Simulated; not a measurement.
LaPt2 (Fd-3m), space group Fd-3m: Eliashberg function α²F against phonon energy.

Level of theory: DFT PBEsol, scalar-relativistic, plane waves, PAW; PAW set soft_1. Run with cutoff 420 eV, 6×6×6 k-mesh, Methfessel-Paxton occupations, smearing width 0.2 eV, 12×12×12 scattering mesh, 2×2×2 q-mesh, PAW set soft 1. The program's warnings: phonon interpolation lacks quadrupole term. The resistivity is not converged: the component that moves most changes by 21 % between the two finest meshes at 300 K. No spin–orbit coupling, which matters for Pt.

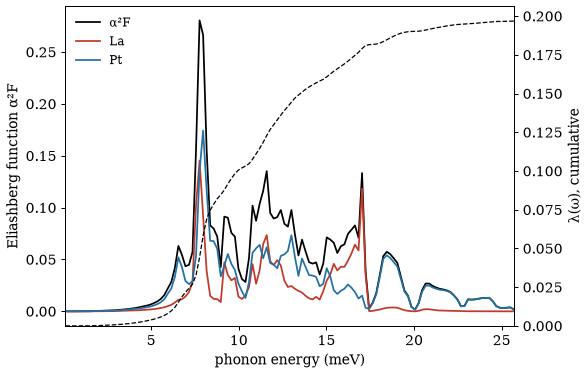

Eliashberg function α²F, plotted against phonon energy. The dashed line is the running λ.

Question: What does this show?

λ = 2∫α²F(ω)/ω dω weights soft modes most: the lower half of the spectrum holds 53 % of the area but 68 % of λ. Twice the integral of α²F/ω over this curve gives λ = 0.20, half of it from below 9.98 meV. The most distinct maxima of the Eliashberg function α²F (α²F) lie at 7.8, 9.2, 11.6, 17.0 and 18.4 meV, the highest at 7.76 meV.

Cost of the run (DFPT phonons and electron-phonon coupling, PBEsol, LaPt2, 6 atoms, k-mesh 6×6×6, cutoff 420 eV, q-mesh 2×2×2, dense mesh 12×12×12): 7.2 min of wall time on 8 threads of Arm Neoverse V1, shared host.

[Hosts, paths, dates, database ids (printed as entryN), source tags and the programs' standing remarks are cut or masked in the printed files.]
